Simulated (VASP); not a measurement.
# HgBr₂: electron bands, by element

A single layer of HgBr₂ with a hexagonal cell, 3.1 Å from its lowest to its highest nuclei; a = 7.184 Å in the plane. An r²SCAN calculation by VASP (a plane-wave cutoff of 300 eV and 6 × 6 × 1 k-points). The size of the dots shows how much of each state lies on each element, as shares of the weight projected on atoms.

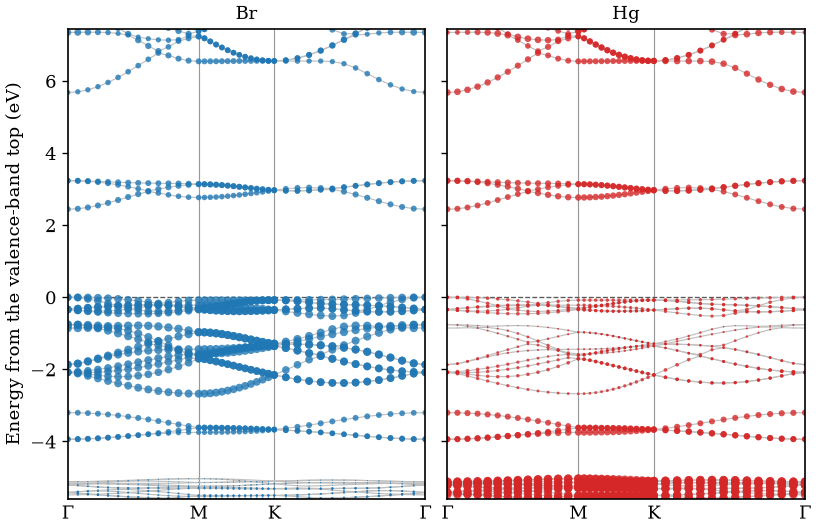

At the valence-band top, at Γ, 82 % of the weight lies on Br and 18 % on Hg. At the conduction-band bottom, at Γ, 50 % of the weight lies on Br and 50 % on Hg. Both band edges lie at Γ on this path. The smallest gap on the path, 2.44 eV, is a vertical one to within 0.01 eV. Spin–orbit coupling is left out.

Measured cost: 6.8 min on 4 MPI ranks of Intel Xeon Platinum 8259CL at 2.50GHz (Skylake/Cascade Lake), shared host (VASP, SCF, bands and DOS, r2SCAN, HgBr2, 9 atoms, k-mesh 6×6×1, cutoff 300 eV).
